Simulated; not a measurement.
**Cu: what the settings do to the optical spectrum**

Aim: to see which settings the spectrum of Cu depends on, and what each costs.

Program: an electronic-structure code. Level of theory: DFT, PBE, plane-wave PAW, default files, scalar-relativistic, independent-particle optical response without local fields. Results are calculated unless marked as measured.

### 1. Starting point

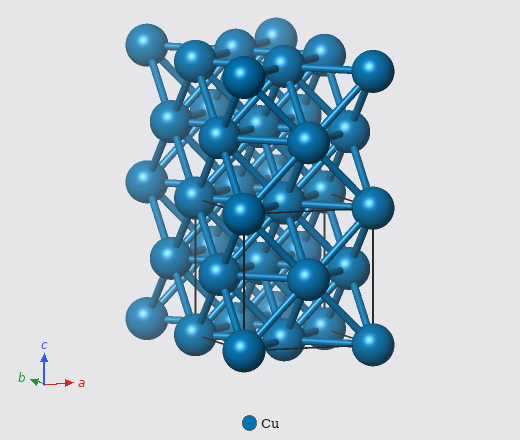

Start, viewed slightly off an axis; copper blue. 1×2×2 cells are drawn. This picture shows the conventional cell, with its axes. Some periodic images of atoms are drawn too.

### 2. Spectrum

With the density converged, the vertical transitions are summed over the zone.

Contents of input.yaml:

```yaml
crystal:
  lattice:
    - [0.0, 1.8075, 1.8075]
    - [1.8075, 0.0, 1.8075]
    - [1.8075, 1.8075, 0.0]
  atoms:
    - { symbol: Cu, position: [0.0, 0.0, 0.0] }
kpoints:
  mp_grid: { grid: [14, 14, 14] }
scf:
  occupations: { method: fermi_dirac, width: 0.05 }
hamiltonian:
  xc: pbe
  pseudopotentials: { kind: paw }
output:
  optics:
    e_range: [0, 20]
    de: 0.05
    sigma: 0.1
    drude_damping: 0.03
    nscf_kmesh: { grid: [16, 16, 16] }
    bands: { spectra_wanted_up_to: 20 }
```

Started as:

```
> dft run input.yaml --threads 4 --pin off --max-ram 8192MiB --backend cpu --events-out ev --progress --plain --runs-dir out
```

Numbers of over 12 decimals in the logs are rounded to 6 here.

Log:

```text
[...]
Crystal: 1 atoms, lattice volume = 11.810 Å³
Basis set: ecut = 420 eV, 259 PW (Γ)
Bands: 14, of which v1, the nominal top of the filled ones, is band 10 counted from 1 (9 counted from 0)
[...]
Space group: Fm-3m (ITA 225), of the structure as read, at distance tolerance 2.3e-5 Å
k-points: 104 of 2744
[...]
preconditioner: auto → none  [insulator: Δε(μ)=0.130 eV  Ē_g=17.036 eV  σ=0.050 eV  W_gap=0.56  n_scr=0 (ndim 8)  ℏωp=35.8 eV  f_vac=0.000  D(μ)=0.28/eV (n_scr^D=0)  ε∞_Penn≈5.4]
[...]
SCF 1 converged in 6 iterations: F = -6625.174735 eV  dr2 = 1.32e-12
[...]
SCF converged after 6 iterations
Free energy (F): -6625.174735 eV
[...]
Fermi energy:    16.735337 eV
[...]
(head of the table of spectra)
# intraband_term = drude
# n_periodic_directions = 3
# eps1_interband_at_0(xx yy zz xy xz yz) = 8.712318 8.712318 8.712318 -0.000000 0.000000 0.000000
# eps1_interband_at_0_completed(xx yy zz) = 8.855425 8.855425 8.855425
# k_sum = mesh_cells
# eps2_relative_error = 0.0021
# drude_weight_relative_error = 0.0014
# eps1_interband_at_0_relative_error = 0.0037
# f_sum_interband_n_eff(xx yy zz) = 5.286106 5.286106 5.286106
# f_sum_interband_n_eff_momentum_only(xx yy zz) = 3.182020 3.182020 3.182020
# fermi_ev = 16.792385
# fermi_mp_grid = 16 16 16
# fermi_mp_shift = 0 0 0
# occupation_method = fermi_dirac
# smearing_width_ev = 5e-2
# drude_damping_ev = 3e-2
# drude_plasma_energy_squared_ev2(xx yy zz xy xz yz) = 79.772506 79.772506 79.772506 -0.000000 -0.000000 0.000000
# drude_plasma_energy_ev(xx yy zz) = 8.931546 8.931546 8.931546
# f_sum_intraband_n_eff(xx yy zz) = 0.683288 0.683288 0.683288
# f_sum_n_eff(xx yy zz) = 5.969393 5.969393 5.969393 of n_electrons = 19.000000
```

Run time: 8 s. Hardware: 4 threads of Intel Xeon Platinum 8559C (Emerald Rapids), shared host; peak memory 1.1 GiB; 29 s of CPU time.

Numbers from this step:

- main peak of the optical conductivity above 1 eV, first axis: 4.806 eV
- Drude plasma energy, first axis: 8.932 eV
- bands summed: 19
- spectra valid up to: 33.79 eV
- program's estimate of the k-sum error in Im epsilon: 0.21 %
- electrons in the f-sum: 5.969

The Im ε, any direction has structure finer than the step of the table below, so its rows give means over 2 eV, whole bins alone (the curve runs from 0.3 to 20 eV). Peaks (eV: height): 1.9: 9.13, 4.8: 8.03.

Table of Im ε, any direction by photon energy; means over each step:

| photon energy (eV) | Im ε, any direction |
| --- | --- |
| 2 | 6.01 |
| 4 | 6.46 |
| 6 | 4.23 |
| 8 | 2.72 |
| 10 | 1.89 |
| 12 | 1.77 |
| 14 | 1.75 |
| 16 | 1.42 |
| 18 | 1.03 |

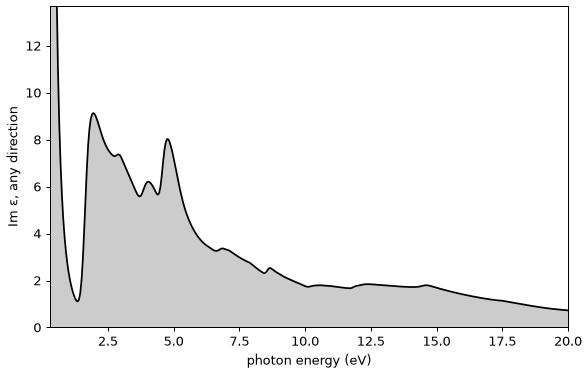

Im ε, any direction, plotted against photon energy.

### 3. Functional LDA

Another local or semilocal functional on the same cell shows how much of the result is the choice of functional.

This step: DFT, LDA, plane-wave PAW, default files, scalar-relativistic, independent-particle optical response without local fields.

Edit input.yaml of step 2 so:

```diff
@@ -12,3 +12,3 @@
 hamiltonian:
-  xc: pbe
+  xc: lda
   pseudopotentials: { kind: paw }
```

Log:

```text
[...]
Crystal: 1 atoms, lattice volume = 11.810 Å³
Basis set: ecut = 420 eV, 259 PW (Γ)
Bands: 14, of which v1, the nominal top of the filled ones, is band 10 counted from 1 (9 counted from 0)
[...]
k-points: 104 of 2744
[...]
SCF 1 converged in 8 iterations: F = -6555.683195 eV  dr2 = 1.49e-13
[...]
SCF converged after 8 iterations
Free energy (F): -6555.683195 eV
[...]
Fermi energy:    16.282983 eV
[...]
(head of the table of spectra)
# intraband_term = drude
# n_periodic_directions = 3
[...]
# eps1_interband_at_0_completed(xx yy zz) = 8.787687 8.787687 8.787687
# k_sum = mesh_cells
# eps2_relative_error = 0.0021
# drude_weight_relative_error = 0.0017
# eps1_interband_at_0_relative_error = 0.0037
# f_sum_interband_n_eff(xx yy zz) = 5.289263 5.289263 5.289263
# f_sum_interband_n_eff_momentum_only(xx yy zz) = 3.194133 3.194133 3.194133
# fermi_ev = 16.343700
# fermi_mp_grid = 16 16 16
# fermi_mp_shift = 0 0 0
# occupation_method = fermi_dirac
# smearing_width_ev = 5e-2
# drude_damping_ev = 3e-2
[...]
# drude_plasma_energy_ev(xx yy zz) = 8.964123 8.964123 8.964123
# f_sum_intraband_n_eff(xx yy zz) = 0.688281 0.688281 0.688281
# f_sum_n_eff(xx yy zz) = 5.977545 5.977545 5.977545 of n_electrons = 19.000000
```

Elapsed: 8.1 s, on 4 threads; peak memory 1.1 GiB.

This step gave:

| Quantity | Value |
| --- | --- |
| main peak of the optical conductivity above 1 eV, first axis | 4.813 eV |
| Drude plasma energy, first axis | 8.964 eV |
| spectra valid up to | 33.65 eV |
| electrons in the f-sum | 5.978 |

The Im ε has structure finer than the step of the table below, so its rows give means over 2 eV, whole bins alone (the curve runs from 0.3 to 20 eV). Peaks (eV: height): base run 1.9: 9.13, 4.8: 8.03; functional LDA 1.9: 9.02, 4.8: 7.75.

The runs together. The Im ε by photon energy; means over each step:

| photon energy (eV) | base run | functional LDA |
| --- | --- | --- |
| 2 | 6.01 | 5.90 |
| 4 | 6.46 | 6.49 |
| 6 | 4.23 | 4.25 |
| 8 | 2.72 | 2.71 |
| 10 | 1.89 | 1.89 |
| 12 | 1.77 | 1.77 |
| 14 | 1.75 | 1.75 |
| 16 | 1.42 | 1.41 |
| 18 | 1.03 | 1.02 |

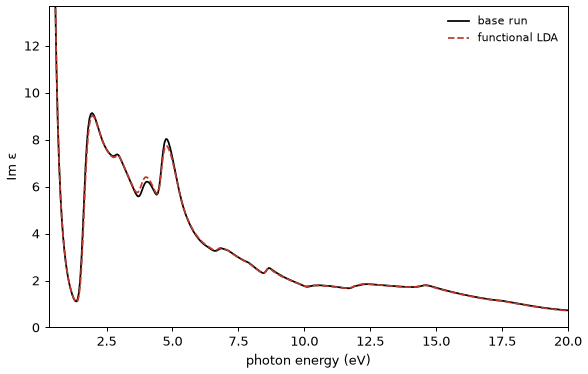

Im ε, plotted against photon energy.

The conductivity's main peak above 1 eV stays at 4.81 eV and the Drude plasma energy along the first axis goes from 8.93 to 8.96 eV, at about the same cost.

### 4. Functional r2SCAN

Against step 2, at the same geometry, the functional and the cutoff change.

One rung up from the GGA: a meta-GGA.

This step: DFT, r2SCAN, plane-wave PAW, default files, scalar-relativistic, independent-particle optical response without local fields.

Edit input.yaml of step 3 so:

```diff
@@ -12,3 +12,3 @@
 hamiltonian:
-  xc: lda
+  xc: r2scan
   pseudopotentials: { kind: paw }
```

Total energies of two functionals don't compare. The cutoff isn't typed and follows the default for these files.

Log:

```text
[...]
Crystal: 1 atoms, lattice volume = 11.810 Å³
Basis set: ecut = 500 eV, 307 PW (Γ), exchange–correlation on 80×80×80 points (64 copies of the dense FFT grid, shifted against one another)
Bands: 14, of which v1, the nominal top of the filled ones, is band 10 counted from 1 (9 counted from 0)
[...]
k-points: 104 of 2744
[...]
SCF 1 converged in 9 iterations: F = -6631.233351 eV  dr2 = 7.99e-13
[...]
SCF converged after 9 iterations
Free energy (F): -6631.233351 eV
[...]
Fermi energy:    16.516090 eV
[...]
(head of the table of spectra)
# intraband_term = drude
# n_periodic_directions = 3
[...]
# eps1_interband_at_0_completed(xx yy zz) = 8.324839 8.324839 8.324839
# k_sum = mesh_cells
# eps2_relative_error = 0.0022
# drude_weight_relative_error = 0.0015
# eps1_interband_at_0_relative_error = 0.0037
# f_sum_interband_n_eff(xx yy zz) = 5.476235 5.476235 5.476235
# f_sum_interband_n_eff_momentum_only(xx yy zz) = 3.037617 3.037617 3.037617
# fermi_ev = 16.578312
# fermi_mp_grid = 16 16 16
# fermi_mp_shift = 0 0 0
# occupation_method = fermi_dirac
# smearing_width_ev = 5e-2
# drude_damping_ev = 3e-2
[...]
# drude_plasma_energy_ev(xx yy zz) = 9.134184 9.134184 9.134184
# f_sum_intraband_n_eff(xx yy zz) = 0.714644 0.714644 0.714644
# f_sum_n_eff(xx yy zz) = 6.190879 6.190879 6.190879 of n_electrons = 19.000000
```

Run time: 9.6 s. Hardware: 4 threads; peak memory 1.1 GiB.

Numbers from this step:

```
main peak of the optical conductivity above 1 eV, first axis : 4.977 eV
Drude plasma energy, first axis                              : 9.134 eV
spectra valid up to                                          : 35.23 eV
program's estimate of the k-sum error in Im epsilon          : 0.22 %
electrons in the f-sum                                       : 6.191
```

The Im ε has structure finer than the step of the table below, so its rows give means over 1 eV, whole bins alone (the curve runs from 0.3 to 20 eV). Peaks (eV: height): base run 1.9: 9.13, 4.8: 8.03; functional r2SCAN 2.0: 8.54, 5.0: 7.89.

The runs together. Table of Im ε by photon energy; means over each step:

```
photon energy (eV)  base run  functional r2SCAN
                 1      4.36               4.49
                 2      7.57               6.54
                 3      6.99               6.79
                 4      5.88               5.54
                 5      6.69               6.69
                 6      3.86               3.95
                 7      3.24               3.03
                 8      2.64               2.69
                 9      2.28               2.25
                10      1.82               1.84
                11      1.75               1.64
                12      1.76               1.60
                13      1.80               1.69
                14      1.74               1.66
                15      1.69               1.64
                16      1.41               1.53
                17      1.21               1.29
                18      1.04               1.12
                19     0.854              0.960
```

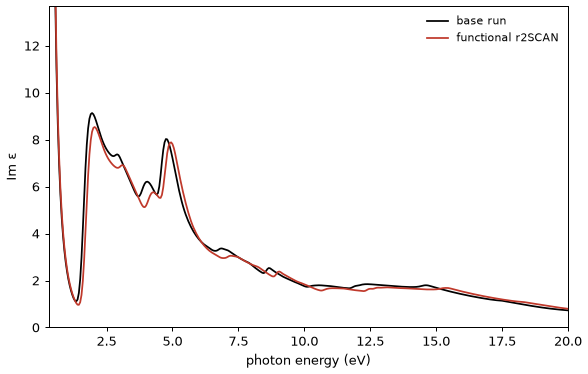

Im ε, plotted against photon energy.

The conductivity's main peak above 1 eV goes from 4.81 to 4.98 eV and the Drude plasma energy along the first axis goes from 8.93 to 9.13 eV, at about the same cost.

### 5. The ladder

Times are for 4 threads of Intel Xeon Platinum 8559C (Emerald Rapids), shared host. Results by setting:

```csv
no.,run,"Drude plasma energy, first axis (eV)","main peak of the optical conductivity above 1 eV, first axis (eV)",time,memory (GiB)
1,spectrum,8.932,4.806,8 s,1.1
2,functional LDA,8.964,4.813,8.1 s,1.1
3,functional r2SCAN,9.134,4.977,9.6 s,1.1
```

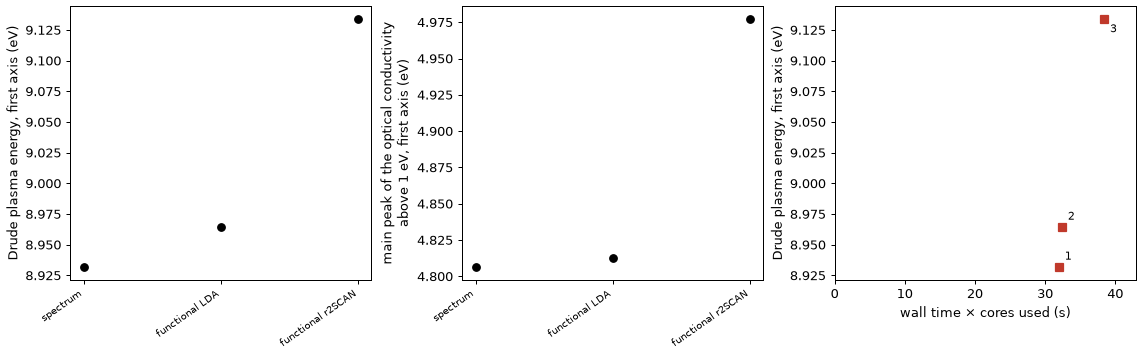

The series as plots; the last panel sets the first result against cost, with the runs numbered as in the table.

### 6. Outcome

```json
{
  "main peak of the optical conductivity above 1 eV, first axis": "4.81 eV",
  "Drude plasma energy, first axis": "8.93 eV"
}
```

What this shows: The Drude plasma energy along the first axis moves most in “functional r2SCAN” (+2 %). It changes by under 1 % in “functional LDA”. Along x the bare Drude plasma energy is 8.9 eV; Re ε first rises through zero at 4.44 eV, far lower, because interband transitions screen the carriers. Im ε is 5.7 there, so the loss peak at that energy is weak. Across the runs of step 5 the Drude plasma energy, first axis runs from 8.93 eV (spectrum) to 9.13 eV (functional r2SCAN). In the base run ε includes the program's bounded estimate of what the bands above those summed add. The carriers' damping of 0.03 eV is typed, not computed; at 0.8 eV the carriers give 100 % of Im ε along the first axis; the rest comes from the sum over bands, which at low energy also holds close bands and the noise of the mesh. The Fermi-Dirac width of 0.05 eV acts as an electron temperature of 580 K in the carriers' term.

[Logs are printed without paths, hosts, clocks, repeated set-up lines and the standing remarks that a program may print on its own settings, such as how far it seeks lower states.]

[Hosts, paths, dates, database ids (printed as entryN), source tags and the programs' standing remarks are cut or masked in the printed files.]
